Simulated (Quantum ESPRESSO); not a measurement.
# CdBr₂: electron bands

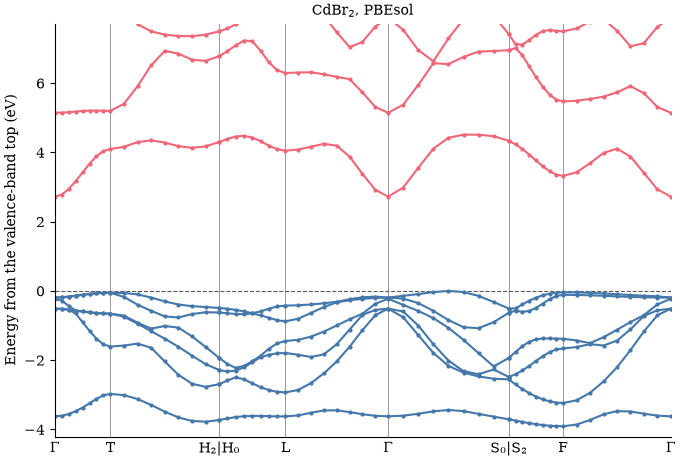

CdBr₂ (space group R3̄m, No. 166), a = 3.950 Å and c = 18.670 Å. These bands were taken from a PBEsol calculation by Quantum ESPRESSO (a plane-wave cutoff of 1279 eV). Dots are the computed points. Zero is the top of the valence band.

Along this path the valence-band top lies between Γ and S₀ (about 50 % of the way from Γ) and the conduction-band bottom at Γ. That makes an indirect gap of 2.72 eV. Vertical transitions start at 2.92 eV, at Γ. The top valence bands (6 of them) reach down to −3.9 eV. Gaps from PBEsol tend to fall short of measured ones, often by a third or more. Spin–orbit coupling isn't included.

| point | highest filled (eV) | lowest empty (eV) | difference (eV) |
| --- | --- | --- | --- |
| Γ | −0.19 | 2.72 | 2.92 |
| T | −0.05 | 4.10 | 4.15 |
| H₂ | −0.49 | 4.30 | 4.79 |
| H₀ | −0.49 | 4.30 | 4.79 |
| L | −0.42 | 4.05 | 4.47 |
| S₀ | −0.51 | 4.34 | 4.84 |
| S₂ | −0.51 | 4.34 | 4.84 |
| F | −0.04 | 3.33 | 3.36 |

Measured cost of this study's runs, whether or not they are used above (Quantum ESPRESSO's pw.x, PBEsol, CdBr2, 3 atoms, cutoff 94 Ry), all on 4 MPI ranks of Arm Neoverse V1, shared host:

| run | k-mesh | wall time |
| --- | --- | --- |
| SCF | 6×6×6 | 1.9 min |
| bands at fixed density | – | 50 s |

Each time is that of one step. Some steps read the files of earlier runs, which need not all be listed here.

[This study's Quantum ESPRESSO runs used version 7.5.]
